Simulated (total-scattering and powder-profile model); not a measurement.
# Thermal motion in the pair distribution function of Hg₃P₂S₈

Hg₃P₂S₈ (space group P2₁3, No. 198), with a = 11.042 Å (computed by DFT). G(r) was computed for X-rays from the same positions with three strengths of thermal motion, and cut at Q = 22 Å⁻¹.

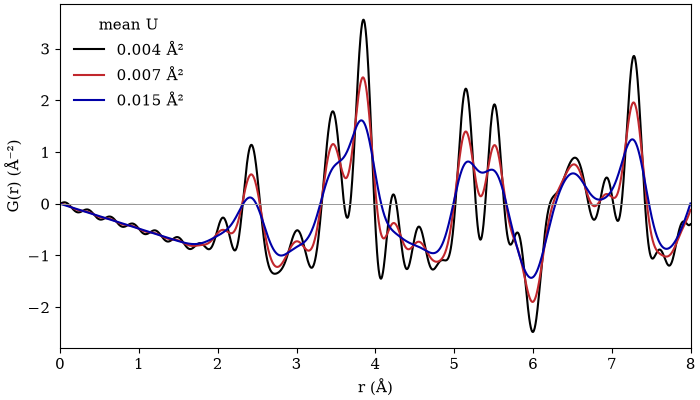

The highest peak shown, at 3.85 Å, sinks from 3.6 to 1.6 Å⁻² as the mean square displacement of the atoms (along one direction) goes from 0.004 to 0.015 Å². A pair's distance spreads by the displacements of both atoms, so its peak has the variance Uᵢ + Uⱼ; the number of pairs, and with it the area, stays. In this model the atoms move independently. Real neighbours move partly together, which keeps the first peaks sharper. The run says nothing on whether this crystal structure is the stable one.
